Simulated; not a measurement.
```
Ti Al C
1.0
     3.07200    0.00000    0.00000
    -1.53600    2.66043    0.00000
     0.00000    0.00000   18.73000
Ti Al C
6 2 4
Cartesian
  0.0000 0.0000 0.0000
  0.0000 0.0000 9.3650
  0.0000 1.7736 2.4162
  0.0000 1.7736 6.9488
  1.5360 0.8868 11.7812
  1.5360 0.8868 16.3138
  0.0000 0.0000 4.6825
  0.0000 0.0000 14.0475
  0.0000 1.7736 10.6780
  0.0000 1.7736 17.4170
  1.5360 0.8868 1.3130
  1.5360 0.8868 8.0520
```

Space group P6₃/mmc; computed without spin polarisation.

All numbers below come from an electronic-structure code, DFT PBEsol, plane waves, PAW.

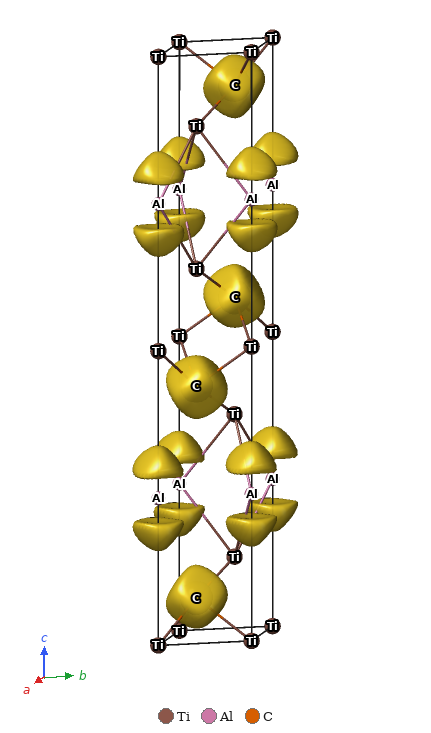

Ti₃AlC₂. Isosurface of the electron localisation function at 0.7 (yellow), seen slightly off an axis. Core shells and regions of very low density are left out. Sticks mark near contacts.

In a PAW calculation such maps are meaningful between the atoms, not at the nuclei.

Q: Describe the localisation domains.

A: The surface consists of four regions wrapped around C (the valence shell of each) and four pockets between the atoms, centred on no nucleus (multi-centre or interstitial), counted in one cell of 12 atoms. Regions shared between cells count once. Along the contacts the grid gives the following. Ti–C (2.09 Å): the ELF peaks at about 0.80 in the valence shell of C, 0.7 Å from its nucleus, and is about 0.30 at the midpoint. Ti–Al (2.88 Å): the ELF is about 0.45 at the midpoint.

Q: Does the calculation give a band gap?

A: It is gapless in this calculation (a metal or semimetal).

Timing: the run behind this (12 atoms in its input) took 10 s on one thread of Intel Xeon Platinum 8488C (Sapphire Rapids). The host was shared, and the program was a development build.
